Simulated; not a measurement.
# HfH2: a listed cell, distorted in several ways

A set of self-consistent runs on HfH2 under random distortions, further strains and shifts, swapped elements, distortions that keep the symmetry, to map its energy surface near the listed cell.

Program: an electronic-structure code. Level of theory: DFT PBE, scalar-relativistic, plane waves, PAW. These are calculated values, not measurements.

1 further run of the same task is left out (set aside as unsound or not needed).

## Step 1: Starting point

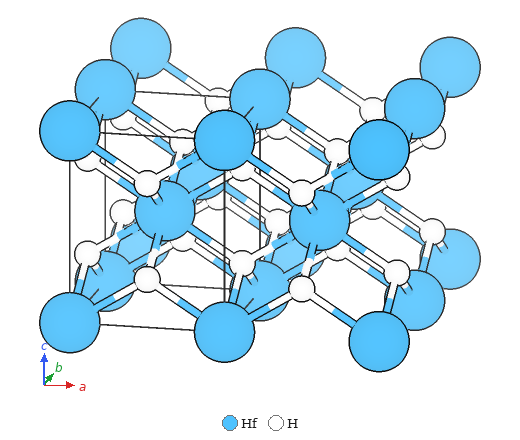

Start, viewed slightly off an axis; hafnium blue, hydrogen white. 2×2×1 cells are drawn. Atoms on the faces are drawn again on the opposite ones. The cell drawn here is the conventional one.

Structure file:

```
Hf H
1.0
    -1.73900    1.73900    2.18050
     1.73900   -1.73900    2.18050
     1.73900    1.73900   -2.18050
Hf H
1 2
Cartesian
  1.7390 1.7390 2.1805
  0.0000 1.7390 1.0903
  1.7390 0.0000 1.0903
```

The structure comes from the Crystallography Open Database.

## Step 2: A change within a subgroup

The change: strain xx, yy, zz, yz, xz, xy = +1.6, +1.6, +1.9, -0.3, +0.3, +1.0 %; atoms moved by 0.25 Å root mean square, at most 0.31 Å.

The input, input.yaml:

```yaml
crystal:
  lattice:
    - [-1.742732925, 1.742732925, 2.211611195]
    - [1.754987335, -1.754987335, 2.231157555]
    - [1.777512925, 1.789767335, -2.221384375]
  atoms:
    - { symbol: Hf, position: [-0.0615472409, -0.0615472409, -0.1230944818] }
    - { symbol: H, position: [0.7486170377, 0.2486170377, 0.4972340755] }
    - { symbol: H, position: [0.3129302032, 0.8129302032, 0.6258604064] }
basis:
  ecutwfc: 420
kpoints:
  mp_grid: { grid: [14, 14, 14] }
hamiltonian:
  xc: pbe
scf:
  occupations: { method: gaussian, width: 0.1 }
output:
  forces: true
  stress: true
  eigenvalues: true
```

Launch:

```
$ dft run input.yaml --threads 1 --pin off --max-ram 1331MiB --backend cpu --events-out ev --progress --plain --runs-dir out
```

Output, cut to the lines that bear on the results:

```text
Warning: RAYON_NUM_THREADS=1 ignored (pool sized by the plan → 1); use --threads N
[...]
Pseudopotentials: kind: paw
Pseudopotential: Hf, paw, valence charge 26, recommended cutoff 420 eV (normal), Hf.paw
Pseudopotential: H, paw, valence charge 1, recommended cutoff 420 eV (normal), H.paw
Functional definition: PBE
[...]
Crystal: 3 atoms, lattice volume = 27.717 Å³
Basis set: ecut = 420 eV, 539 PW (Γ), exchange–correlation on 48×48×48 points (8 copies of the dense FFT grid, shifted against one another)
Bands: 18, of which v1, the nominal top of the filled ones, is band 14 counted from 1 (13 counted from 0)
Symmetry: 2 space group operations
Space group: C2 (ITA 5), of the structure as read, at distance tolerance 3.0e-5 Å
k-points: 744 of 2744 (time reversal used)
[...]
SCF iter   1: F=—  HF=-15753.690667 eV  |F-HF|=—  |Δ(HF+E_count)|=         —  Δρ=4.62e-3  dr2=4.57e-3  ethr=1.77e-3  ⟨swp⟩=4.6  Hψ=55246  notcnv=0
[...]
SCF iter   7: F=-15753.689979 eV  HF=-15753.689979 eV  |F-HF|=2.02e-9  |Δ(HF+E_count)|=   4.23e-8  Δρ=7.03e-6  dr2=1.06e-8  ethr=3.57e-10  ⟨swp⟩=5.1  Hψ=56387  notcnv=0
[...]
SCF converged after 7 iterations
Free energy (F): -15753.689979 eV
[...]
E sigma→0 (E₀):  -15753.688844 eV
Entropy (-TS):   -0.002269 eV (-0.756 meV/atom)
Fermi energy:    17.189752 eV
[...]
--- Forces (eV/Å), atoms counted from 1 ---
  atom   1  Hf     2.07980181     2.07980181     0.00000000
  atom   2  H     -0.66432828    -0.66432828    -0.00000000
  atom   3  H     -1.41543877    -1.41543877    -0.00000000
[...]
--- Stress (GPa, compression-positive) ---
        4.708905      -3.908620      -5.361326
       -3.908620       4.708905       5.361326
       -5.361326       5.361326       6.621263
  P = ⅓ Tr σ = 5.3464 GPa (53.464 kbar)
--- Band table (eV; the first three rows and the last of 744) ---
  k-point 0: bands = ["-45.2805", "-13.8195", "-13.8148", "-13.7607", "4.6785", "4.7393", "4.7722", "4.7781", "4.7960", "4.8003", "4.8206", "6.3887", "13.1343", "17.1276", "17.8459", "18.7708", "20.0247", "20.5566"]
[...]
```

It took 80 s on 1 thread of an x86-64 CPU, shared host; peak memory 0.66 GiB.

## Step 3: A change within the space group

Against the listed cell: strain xx, yy, zz, yz, xz, xy = -0.4, -0.4, +2.6, +0.0, +0.0, +0.0 %.

The input, input.yaml:

```yaml
crystal:
  lattice:
    - [-1.73197444, 1.73197444, 2.23710578]
    - [1.73197444, -1.73197444, 2.23710578]
    - [1.73197444, 1.73197444, -2.23710578]
  atoms:
    - { symbol: Hf, position: [0.0, 0.0, 0.0] }
    - { symbol: H, position: [0.75, 0.25, 0.5] }
    - { symbol: H, position: [0.25, 0.75, 0.5] }
basis:
  ecutwfc: 420
kpoints:
  mp_grid: { grid: [16, 16, 16] }
hamiltonian:
  xc: pbe
scf:
  occupations: { method: gaussian, width: 0.1 }
output:
  forces: true
  stress: true
  eigenvalues: true
```

Launch:

```
$ dft run input.yaml --threads 1 --pin off --max-ram 1331MiB --backend cpu --events-out ev --progress --plain --runs-dir out
```

Output, cut to the lines that bear on the results:

```text
Warning: RAYON_NUM_THREADS=1 ignored (pool sized by the plan → 1); use --threads N
[...]
[... 4 set-up lines as earlier in the session ...]
[...]
Crystal: 3 atoms, lattice volume = 26.843 Å³
Basis set: ecut = 420 eV, 519 PW (Γ), exchange–correlation on 48×48×48 points (8 copies of the dense FFT grid, shifted against one another)
Bands: 18, of which v1, the nominal top of the filled ones, is band 14 counted from 1 (13 counted from 0)
Symmetry: 16 space group operations
Space group: I4/mmm (ITA 139), of the structure as read, at distance tolerance 3.0e-5 Å
k-points: 349 of 4096
[...]
SCF iter   1: F=—  HF=-15754.511931 eV  |F-HF|=—  |Δ(HF+E_count)|=         —  Δρ=2.30e-3  dr2=7.60e-4  ethr=1.77e-3  ⟨swp⟩=4.5  Hψ=25516  notcnv=0
[...]
SCF iter   6: F=-15754.512609 eV  HF=-15754.512609 eV  |F-HF|=6.47e-9  |Δ(HF+E_count)|=   2.34e-7  Δρ=1.16e-5  dr2=3.73e-8  ethr=3.57e-10  ⟨swp⟩=4.7  Hψ=24461  notcnv=0
[...]
SCF converged after 6 iterations
Free energy (F): -15754.512609 eV
[...]
E sigma→0 (E₀):  -15754.510992 eV
Entropy (-TS):   -0.003234 eV (-1.078 meV/atom)
Fermi energy:    18.005696 eV
[...]
--- Forces (eV/Å), atoms counted from 1 ---
  atom   1  Hf    -0.00000000    -0.00000000    -0.00000000
  atom   2  H     -0.00000000     0.00000000    -0.00000000
  atom   3  H      0.00000000     0.00000000     0.00000000
[...]
--- Stress (GPa, compression-positive) ---
       -1.815253      -0.000000       0.000000
       -0.000000      -1.815253      -0.000000
        0.000000      -0.000000      -4.370500
  P = ⅓ Tr σ = -2.6670 GPa (-26.670 kbar)
--- Band table (eV; the first three rows and the last of 349) ---
  k-point 0: bands = ["-44.5915", "-13.0809", "-13.0809", "-13.0329", "5.3497", "5.4535", "5.4535", "5.4593", "5.4839", "5.4839", "5.5065", "6.7632", "16.5660", "17.5233", "17.5233", "18.1374", "19.9766", "21.0508"]
[...]
```

Run time: 19 s. Hardware: 1 thread of an x86-64 CPU, shared host; peak memory 0.44 GiB.

## Step 4: A run with other settings

input.yaml, as its differences from that of step 3:

```diff
@@ -12,3 +12,3 @@
 kpoints:
-  mp_grid: { grid: [16, 16, 16] }
+  mp_grid: { grid: [16, 16, 16], kspacing: 0.3 }
 hamiltonian:
@@ -17,5 +17,6 @@
   occupations: { method: gaussian, width: 0.1 }
+  max_iter: 80
 output:
   forces: true
+  eigenvalues: true
   stress: true
-  eigenvalues: true
```

Launch:

```
$ dft run input.yaml --threads 1 --pin off --max-ram 1331MiB --backend cpu --events-out ev --progress --plain --runs-dir out
```

Output:

```text
Error: invalid value for `kpoints.mp_grid.kspacing`: mutually exclusive with `grid` — set one or the other
```

It took 0.35 s on 1 thread, shared host; peak memory 0.08 GiB.

## Step 5: Reading the log

The program refused the input before any cycle. The line that matters: «invalid value for `kpoints.mp_grid.kspacing`: mutually exclusive with `grid` — set one or the other»

The suspect setting: kpoints.mp_grid.kspacing is 0.3. The mesh can't be built from what was typed.

The cure: delete kpoints.mp_grid.kspacing.

## Step 6: Random moves and strain, cell strained

Against the listed cell: strain xx, yy, zz, yz, xz, xy = +4.7, -0.9, +2.6, -1.2, -0.3, -1.0 %; atoms moved by 0.10 Å root mean square, at most 0.13 Å.

The input, input.yaml:

```yaml
crystal:
  lattice:
    - [-1.845802235, 1.71439802, 2.22095606]
    - [1.830756785, -1.76742778, 2.25124944]
    - [1.812378655, 1.7340042, -2.26324854]
  atoms:
    - { symbol: Hf, position: [0.0171140371, 0.044445837, 0.0387119034] }
    - { symbol: H, position: [0.7603072861, 0.231066343, 0.4944738355] }
    - { symbol: H, position: [0.2225786768, 0.7244906952, 0.4668171363] }
basis:
  ecutwfc: 420
kpoints:
  mp_grid: { grid: [14, 14, 14] }
hamiltonian:
  xc: pbe
scf:
  occupations: { method: gaussian, width: 0.1 }
output:
  forces: true
  stress: true
  eigenvalues: true
```

Launch:

```
$ dft run input.yaml --threads 1 --pin off --max-ram 1331MiB --backend cpu --events-out ev --progress --plain --runs-dir out
```

Output, cut to the lines that bear on the results:

```text
Warning: RAYON_NUM_THREADS=1 ignored (pool sized by the plan → 1); use --threads N
[...]
[... 4 set-up lines as earlier in the session ...]
[...]
Crystal: 3 atoms, lattice volume = 28.085 Å³
Basis set: ecut = 420 eV, 551 PW (Γ), exchange–correlation on 48×48×48 points (8 copies of the dense FFT grid, shifted against one another)
Bands: 18, of which v1, the nominal top of the filled ones, is band 14 counted from 1 (13 counted from 0)
Symmetry: 1 space group operations
Space group: P1 (ITA 1), of the structure as read, at distance tolerance 3.0e-5 Å
k-points: 1376 of 2744 (time reversal used)
[...]
SCF iter   1: F=—  HF=-15754.341625 eV  |F-HF|=—  |Δ(HF+E_count)|=         —  Δρ=2.24e-3  dr2=7.00e-4  ethr=1.77e-3  ⟨swp⟩=4.1  Hψ=99330  notcnv=0
[...]
SCF iter   6: F=-15754.342344 eV  HF=-15754.342344 eV  |F-HF|=5.06e-9  |Δ(HF+E_count)|=   1.17e-8  Δρ=1.36e-5  dr2=5.38e-8  ethr=3.57e-10  ⟨swp⟩=3.8  Hψ=112328  notcnv=0
[...]
SCF converged after 6 iterations
Free energy (F): -15754.342344 eV
[...]
E sigma→0 (E₀):  -15754.340737 eV
Entropy (-TS):   -0.003215 eV (-1.072 meV/atom)
Fermi energy:    17.106750 eV
[...]
--- Forces (eV/Å), atoms counted from 1 ---
  atom   1  Hf    -1.01929658    -0.16657750    -0.63382644
  atom   2  H      0.33325056    -0.05837778     0.19380687
  atom   3  H      0.68621547     0.22495479     0.44001401
[...]
--- Stress (GPa, compression-positive) ---
       -6.840543      -0.103870       2.004339
       -0.103869      -6.099635      -0.556902
        2.004341      -0.556902      -6.185234
  P = ⅓ Tr σ = -6.3751 GPa (-63.751 kbar)
--- Band table (eV; the first three rows and the last of 1376) ---
  k-point 0: bands = ["-45.5651", "-14.0978", "-14.0573", "-14.0091", "4.3854", "4.4702", "4.4716", "4.4775", "4.4887", "4.5063", "4.5225", "6.1801", "14.6944", "16.9067", "17.0969", "17.9811", "18.8353", "20.1117"]
[...]
```

Wall time 2 min (1 thread of an x86-64 CPU, shared host); peak memory 0.98 GiB.

## Step 7: A distortion that keeps the symmetry

Against the listed cell: strain xx, yy, zz, yz, xz, xy = +4.1, +4.1, +5.6, +0.0, +0.0, +0.0 %.

The input, input.yaml:

```yaml
crystal:
  lattice:
    - [-1.81113372, 1.81113372, 2.30365464]
    - [1.81113372, -1.81113372, 2.30365464]
    - [1.81113372, 1.81113372, -2.30365464]
  atoms:
    - { symbol: Hf, position: [0.0, 0.0, 0.0] }
    - { symbol: H, position: [0.75, 0.25, 0.5] }
    - { symbol: H, position: [0.25, 0.75, 0.5] }
basis:
  ecutwfc: 420
kpoints:
  mp_grid: { grid: [16, 16, 16] }
hamiltonian:
  xc: pbe
scf:
  occupations: { method: gaussian, width: 0.1 }
output:
  forces: true
  stress: true
  eigenvalues: true
  populations: true
```

Launch:

```
$ dft run input.yaml --threads 1 --pin off --max-ram 1331MiB --backend cpu --events-out ev --progress --plain --runs-dir out
```

Output, cut to the lines that bear on the results:

```text
Warning: RAYON_NUM_THREADS=1 ignored (pool sized by the plan → 1); use --threads N
[...]
[... 4 set-up lines as earlier in the session ...]
[...]
Crystal: 3 atoms, lattice volume = 30.226 Å³
Basis set: ecut = 420 eV, 603 PW (Γ), exchange–correlation on 48×48×48 points (8 copies of the dense FFT grid, shifted against one another)
Bands: 18, of which v1, the nominal top of the filled ones, is band 14 counted from 1 (13 counted from 0)
[... 1 set-up line as earlier in the session ...]
Space group: I4/mmm (ITA 139), of the structure as read, at distance tolerance 3.1e-5 Å
k-points: 349 of 4096
[...]
SCF iter   1: F=—  HF=-15754.309052 eV  |F-HF|=—  |Δ(HF+E_count)|=         —  Δρ=2.80e-3  dr2=1.17e-3  ethr=1.77e-3  ⟨swp⟩=3.6  Hψ=24647  notcnv=0
[...]
SCF converged after 6 iterations
Free energy (F): -15754.309896 eV
[...]
E sigma→0 (E₀):  -15754.308386 eV
Entropy (-TS):   -0.003020 eV (-1.007 meV/atom)
Fermi energy:    15.829853 eV
[...]
--- Forces (eV/Å), atoms counted from 1 ---
  atom   1  Hf    -0.00000000    -0.00000000    -0.00000000
  atom   2  H      0.00000000     0.00000000    -0.00000000
  atom   3  H      0.00000000     0.00000000     0.00000000
[...]
--- Stress (GPa, compression-positive) ---
      -15.311738      -0.000000       0.000000
       -0.000000     -15.311738       0.000000
        0.000000      -0.000000     -15.724304
  P = ⅓ Tr σ = -15.4493 GPa (-154.493 kbar)
--- Band table (eV; the first three rows and the last of 349) ---
  k-point 0: bands = ["-47.0946", "-15.6056", "-15.6056", "-15.5646", "2.8611", "2.9328", "2.9328", "2.9331", "2.9475", "2.9475", "2.9707", "5.2503", "14.3879", "15.3889", "15.3889", "16.0293", "17.4305", "18.4722"]
[...]
--- Löwdin populations: 3 sites ---
  site symbol       q [e]
     0     Hf     25.6248
     1      H      1.1579
     2      H      1.1579
  spilling = 0.002120 (of n_electrons = 28.000000)
```

Run time: 25 s. Hardware: 1 thread of an x86-64 CPU, shared host; peak memory 0.45 GiB.

By site:

```csv
atom,Löwdin electrons
Hf1,25.62
H2,1.16
H3,1.16
```

## Step 8: A change within the space group

The change: strain xx, yy, zz, yz, xz, xy = +2.2, +2.2, -3.8, +0.0, +0.0, +0.0 %.

input.yaml, as its differences from that of step 7:

```diff
@@ -2,5 +2,5 @@
   lattice:
-    - [-1.81113372, 1.81113372, 2.30365464]
-    - [1.81113372, -1.81113372, 2.30365464]
-    - [1.81113372, 1.81113372, -2.30365464]
+    - [-1.77753624, 1.77753624, 2.09798988]
+    - [1.77753624, -1.77753624, 2.09798988]
+    - [1.77753624, 1.77753624, -2.09798988]
   atoms:
@@ -21,2 +21 @@
   eigenvalues: true
-  populations: true
```

Launch:

```
$ dft run input.yaml --threads 1 --pin off --max-ram 1331MiB --backend cpu --events-out ev --progress --plain --runs-dir out
```

Output, cut to the lines that bear on the results:

```text
Warning: RAYON_NUM_THREADS=1 ignored (pool sized by the plan → 1); use --threads N
[...]
[... 4 set-up lines as earlier in the session ...]
[...]
Crystal: 3 atoms, lattice volume = 26.516 Å³
Basis set: ecut = 420 eV, 511 PW (Γ), exchange–correlation on 48×48×48 points (8 copies of the dense FFT grid, shifted against one another)
Bands: 18, of which v1, the nominal top of the filled ones, is band 14 counted from 1 (13 counted from 0)
[... 2 set-up lines as earlier in the session ...]
k-points: 349 of 4096
[...]
SCF iter   1: F=—  HF=-15754.514093 eV  |F-HF|=—  |Δ(HF+E_count)|=         —  Δρ=1.79e-3  dr2=3.75e-4  ethr=1.77e-3  ⟨swp⟩=4.8  Hψ=26004  notcnv=0
[...]
SCF iter   6: F=-15754.514797 eV  HF=-15754.514797 eV  |F-HF|=2.48e-9  |Δ(HF+E_count)|=   7.31e-8  Δρ=8.13e-6  dr2=2.19e-8  ethr=3.57e-10  ⟨swp⟩=5.3  Hψ=25212  notcnv=0
[...]
SCF converged after 6 iterations
Free energy (F): -15754.514797 eV
[...]
E sigma→0 (E₀):  -15754.513581 eV
Entropy (-TS):   -0.002431 eV (-0.810 meV/atom)
Fermi energy:    18.186568 eV
[...]
--- Forces (eV/Å), atoms counted from 1 ---
  atom   1  Hf     0.00000000     0.00000000     0.00000000
  atom   2  H      0.00000000    -0.00000000     0.00000000
  atom   3  H      0.00000000     0.00000000     0.00000000
[...]
--- Stress (GPa, compression-positive) ---
       -3.173902       0.000000      -0.000000
        0.000000      -3.173902      -0.000000
        0.000000       0.000000       0.516206
  P = ⅓ Tr σ = -1.9439 GPa (-19.439 kbar)
--- Band table (eV; the first three rows and the last of 349) ---
  k-point 0: bands = ["-44.3207", "-12.8022", "-12.8022", "-12.7507", "5.6264", "5.7231", "5.7231", "5.7343", "5.7527", "5.7527", "5.7876", "6.9266", "17.1040", "17.7556", "17.7556", "18.9142", "19.6175", "21.2619"]
[...]
```

It took 18 s on 1 thread of an x86-64 CPU, shared host; peak memory 0.45 GiB.

## Step 9: One element swapped, cell strained: Hf → Pt, first probe

Against the listed cell: Pt takes all sites of Hf, and lengths are scaled by 0.901 as a first guess of the size; strain xx, yy, zz, yz, xz, xy = +3.9, +3.9, +3.9, +0.0, +0.0, +0.0 %.

The input, input.yaml:

```yaml
crystal:
  lattice:
    - [-1.6291156277, 1.6291156277, 2.042718014]
    - [1.6291156277, -1.6291156277, 2.042718014]
    - [1.6291156277, 1.6291156277, -2.042718014]
  atoms:
    - { symbol: Pt, position: [0.0, 0.0, 0.0] }
    - { symbol: H, position: [0.75, 0.25, 0.5] }
    - { symbol: H, position: [0.25, 0.75, 0.5] }
basis:
  ecutwfc: 420
kpoints:
  mp_grid: { grid: [8, 8, 8] }
hamiltonian:
  xc: pbe
scf:
  occupations: { method: gaussian, width: 0.1 }
output:
  forces: true
  stress: true
  eigenvalues: true
```

Launch:

```
$ dft run input.yaml --threads 1 --pin off --max-ram 1331MiB --backend cpu --events-out ev --progress --plain --runs-dir out
```

Output, cut to the lines that bear on the results:

```text
[...]
SCF converged after 6 iterations
Free energy (F): -12553.774665 eV
[...]
E sigma→0 (E₀):  -12553.774017 eV
Entropy (-TS):   -0.001296 eV (-0.432 meV/atom)
Fermi energy:    18.249707 eV
[...]
--- Forces (eV/Å), atoms counted from 1 ---
  atom   1  Pt    -0.00000000     0.00000000     0.00000000
  atom   2  H     -0.00000000     0.00000000     0.00000000
  atom   3  H      0.00000000     0.00000000     0.00000000
[...]
--- Stress (GPa, compression-positive) ---
       14.304118       0.000000       0.000000
        0.000000      14.304118      -0.000000
       -0.000000       0.000000      19.099705
  P = ⅓ Tr σ = 15.9026 GPa (159.026 kbar)
--- Band table (eV; the first three rows and the last of 59) ---
  k-point 0: bands = ["-80.9609", "-35.2382", "-35.2382", "-35.1618", "4.5892", "13.0284", "13.0284", "13.6089", "14.4375", "15.3430", "17.4441", "31.4175", "31.8346", "31.8346"]
[...]
```

Run time: 4.1 s. Hardware: 1 thread of an x86-64 CPU, shared host; peak memory 0.3 GiB.

## Step 10: Substitution of an element, cell strained: Hf → Pt

input.yaml, as its differences from that of step 9:

```diff
@@ -12,3 +12,3 @@
 kpoints:
-  mp_grid: { grid: [8, 8, 8] }
+  mp_grid: { grid: [18, 18, 18] }
 hamiltonian:
@@ -21 +21,5 @@
   eigenvalues: true
+  write_density: true
+  write_potential: true
+  elf: true
+  volumetric_format: npy
```

Launch:

```
$ dft run input.yaml --threads 1 --pin off --max-ram 1331MiB --backend cpu --events-out ev --progress --plain --runs-dir out
```

Output, cut to the lines that bear on the results:

```text
Warning: RAYON_NUM_THREADS=1 ignored (pool sized by the plan → 1); use --threads N
[...]
[... 1 set-up line as earlier in the session ...]
Pseudopotential: Pt, paw, valence charge 18, recommended cutoff 420 eV (normal), Pt.paw
[... 2 set-up lines as earlier in the session ...]
[...]
Crystal: 3 atoms, lattice volume = 21.686 Å³
Basis set: ecut = 420 eV, 427 PW (Γ), exchange–correlation on 48×48×48 points (8 copies of the dense FFT grid, shifted against one another)
Bands: 14, of which v1, the nominal top of the filled ones, is band 10 counted from 1 (9 counted from 0)
[... 1 set-up line as earlier in the session ...]
Space group: I4/mmm (ITA 139), of the structure as read, at distance tolerance 2.8e-5 Å
k-points: 480 of 5832
[...]
SCF iter   1: F=—  HF=-12553.773007 eV  |F-HF|=—  |Δ(HF+E_count)|=         —  Δρ=1.11e-2  dr2=1.46e-2  ethr=1.77e-3  ⟨swp⟩=5.0  Hψ=32013  notcnv=0
[...]
SCF converged after 6 iterations
Free energy (F): -12553.770549 eV
[...]
E sigma→0 (E₀):  -12553.769505 eV
Entropy (-TS):   -0.002089 eV (-0.696 meV/atom)
Fermi energy:    18.243014 eV
[...]
--- Forces (eV/Å), atoms counted from 1 ---
  atom   1  Pt    -0.00000000     0.00000000     0.00000000
  atom   2  H     -0.00000000     0.00000000     0.00000000
  atom   3  H     -0.00000000     0.00000000     0.00000000
[...]
--- Stress (GPa, compression-positive) ---
       14.488446       0.000000       0.000000
        0.000000      14.488446       0.000000
        0.000000       0.000000      18.144364
  P = ⅓ Tr σ = 15.7071 GPa (157.071 kbar)
--- Band table (eV; the first three rows and the last of 480) ---
  k-point 0: bands = ["-80.9786", "-35.2494", "-35.2494", "-35.1871", "4.5908", "13.0166", "13.0166", "13.6071", "14.4325", "15.3275", "17.4495", "31.4206", "31.8365", "31.8365"]
[...]
```

Wall time 25 s (1 thread of an x86-64 CPU, shared host); peak memory 0.42 GiB.

The maps below are laid out on this run's own conventional cell (a, b, c = 3.258, 3.258, 4.085 Å).

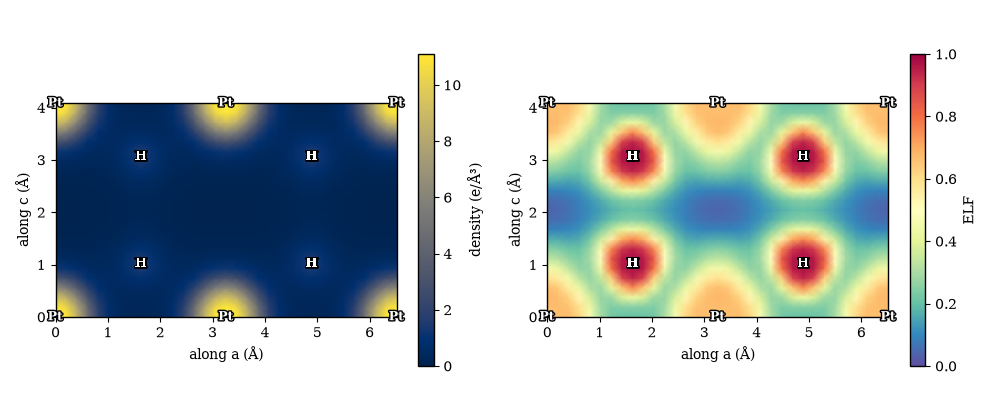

Density (left) and ELF (right) in a lattice plane of the grid's cell (edges 3.26 and 4.09 Å, at 0.000 of the third edge), which holds Pt and H. Only atoms in the plane are labelled. Both are smooth fields of the valence electrons: close to the nuclei they are not physical.

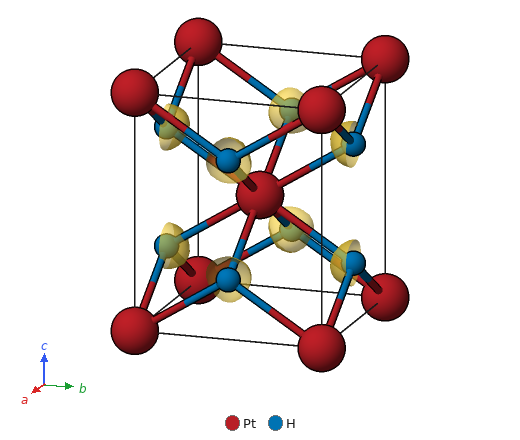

Surface of ELF = 0.85, drawn in one cell.

The highest ELF values outside the cores: 0.98 at H.

## Step 11: Results

| step | case | energy (meV/atom) | pressure (GPa) | largest force (eV/Å) | gap on the mesh (eV) |
| --- | --- | --- | --- | --- | --- |
| 2 | a change within a subgroup | +0.0 | 5.3 | 2.94 | 0.00 |
| 3 | a change within the space group | -274.0* | -2.7 | 0.00 | 0.00 |
| 6 | random moves and strain, cell strained | -217.3 | -6.4 | 1.21 | 0.00 |
| 7 | a distortion that keeps the symmetry | -206.5* | -15.4 | 0.00 | 0.00 |
| 8 | a change within the space group | -274.9* | -1.9 | 0.00 | 0.00 |
| 10 | substitution of an element, cell strained: Hf → Pt | n/a | 15.7 | 0.00 | 0.00 |

Energies are counted from step 2, with the smearing taken to zero; a star marks another k mesh, which can shift energies by itself, so starred rows don't rank against the others. Other atoms or functionals have another zero of energy (n/a). A gap of 0.00 means none on the mesh at this level.

What this shows: Among the distorted cells of the listed formula and level the largest force, 2.94 eV/Å, acts on Hf1 in step 2. The distorted cells of the listed formula and level show no gap on the mesh. Spin-orbit coupling is left out for Hf, Pt.
